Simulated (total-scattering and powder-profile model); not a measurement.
# A mixture of CrB₂ and CrB in a powder pattern

Simulated scans for Mo Kα₁ and Kα₂ radiation of powders mixed from CrB₂ (P6/mmm) and CrB (Cmcm). The ticks mark the lines of each phase that reach 3 % of its strongest.

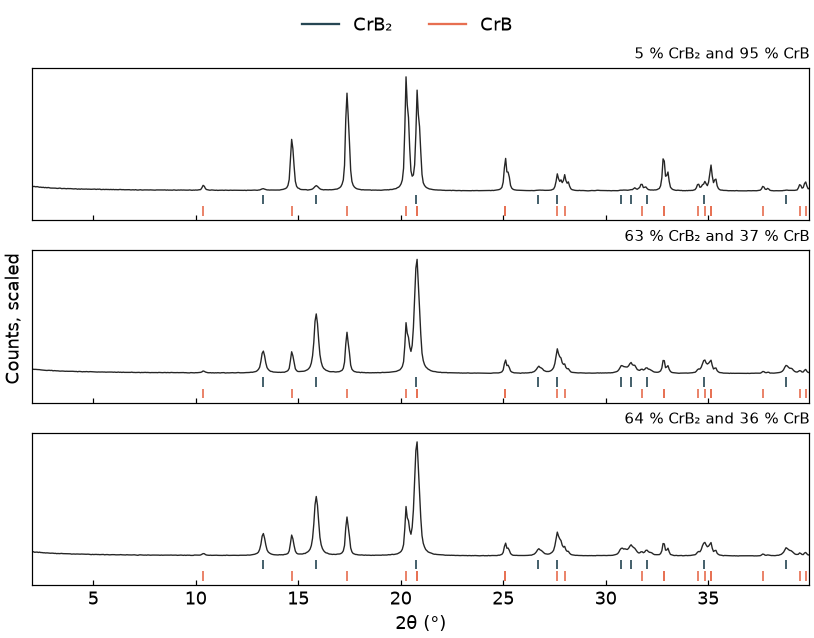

With 5 % by weight, CrB₂ shows itself at 15.9° by (100), which reaches 4 % of the highest peak. Equal weights don't give equal lines: heights depend on what each structure scatters, on how many lines share it, and on how wide the lines are.
